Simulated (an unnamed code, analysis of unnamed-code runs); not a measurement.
# Migration in K2PdCl4 (P4/mmm): K_i hop between interstitial places, charge +1, part 3 of 3

Wanted: path and barrier of a jump of K in K2PdCl4 (P4/mmm) at charge +1. The case: K_i hop between interstitial places, in a cell of 42 host atoms with 1 K put in.

unnamed code; plane-wave PAW DFT, PBEsol; nudged elastic band between two relaxed defect structures at fixed charge in a uniform background.

So far: Set-up; Relaxation of the start point, charge +1; Relaxation of the end point, charge +1; Nudged elastic band, charge +1.

## 4. Nudged elastic band, charge +1 (continued)

Images along the path:

| image | path (Å) | energy (eV) | K43: x, y, z (Å) |
| --- | --- | --- | --- |
| 0 | 0.000 | 0.0000 | -0.005, 1.915, 2.044 |
| 1 | 1.254 | 0.0256 | 0.055, 1.102, 2.046 |
| 2 | 2.509 | 0.0373 | 0.143, 0.075, 2.045 |
| 3 | 3.720 | 0.0257 | 1.136, -0.013, 2.046 |
| 4 | 4.932 | 0.0004 | 1.927, 0.008, 2.043 |

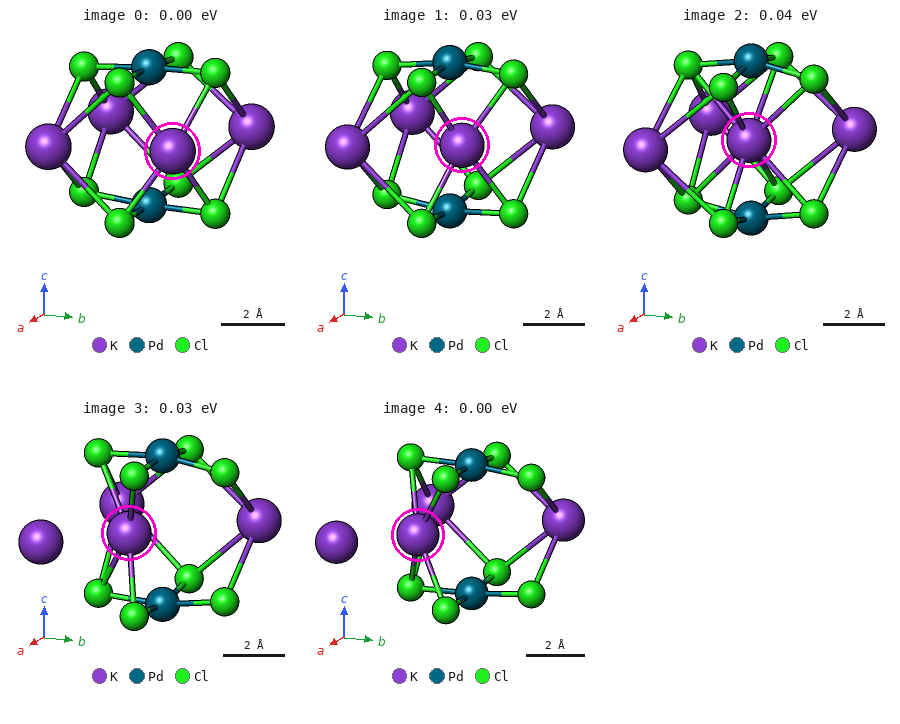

Images along the path; K43 is ringed. Bonds to atoms that aren't drawn are left out.

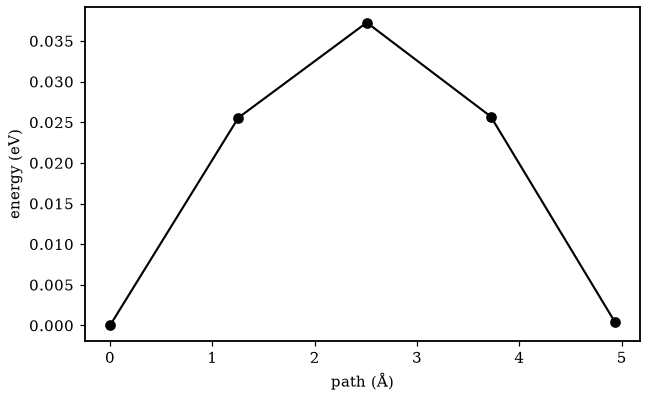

Energy along the path.

This step gave:

```
free energy      : -86670.0429 eV
barrier forward  : 0.03726 eV
barrier backward : 0.03682 eV
end less start   : 4.40e-4 eV
hop length       : 2.715 Å
```

Track of the atom that was set to move:

| image | x (Å) | y (Å) | z (Å) | nearest neighbour | distance (Å) |
| --- | --- | --- | --- | --- | --- |
| 0 | -0.005 | 1.915 | 2.044 | Cl | 2.889 |
| 1 | 0.055 | 1.102 | 2.046 | Pd | 2.808 |
| 2 | 0.143 | 0.075 | 2.045 | Pd | 2.704 |
| 3 | 1.136 | -0.013 | 2.046 | Pd | 2.807 |
| 4 | 1.927 | 0.008 | 2.043 | Cl | 2.886 |

The band met its tolerance of 0.05 eV/Å after 17 iterations, with image 2 on top (the start counts as 0). K43, which moves farthest between the ends, has 4 Cl at 2.89 Å, 1 K at 3.00 Å and 2 Pd at 3.07 Å nearest at the start and 2 Pd at 2.70 Å at the top.

## 5. What came out

```yaml
barrier_forward: 0.04 eV
barrier_backward: 0.04 eV
end_less_start: 0.00 eV
hop_length: 2.71 Å
band_iterations_as_the_log_counts_them: 17
```

**Reading.** The top of the band lies 0.04 eV above the start and 0.04 eV above the end, which are alike in energy and neighbours. The order of the top as a saddle was not checked for all atoms, so a bent path could be lower. No image-charge correction is applied; it largely cancels along a path if the charge stays localised alike. Limits: sampling at the zone centre alone can move energies of charged and open-shell states by tenths of an eV or more in cells of this size; spin–orbit coupling, which can matter with heavy atoms, is left out.

Wall times of the underlying runs (unnamed code, PBEsol, K13Pd6Cl24, 43 atoms, charge +1, k-mesh 1×1×1, cutoff 420 eV), all on 4 threads of Arm Neoverse V2, shared host:

| run | runs | wall time |
| --- | --- | --- |
| relaxation of atoms | 2 | 59 to 61 s each |
| nudged elastic band | 1 | 4.7 min |

[Logs are printed without paths, hosts, clocks, repeated set-up lines and the standing remarks that a program may print on its own settings, such as how far it seeks lower states.]

[Hosts, paths, dates, database ids (printed as entryN), source tags and the programs' standing remarks are cut or masked in the printed files.]
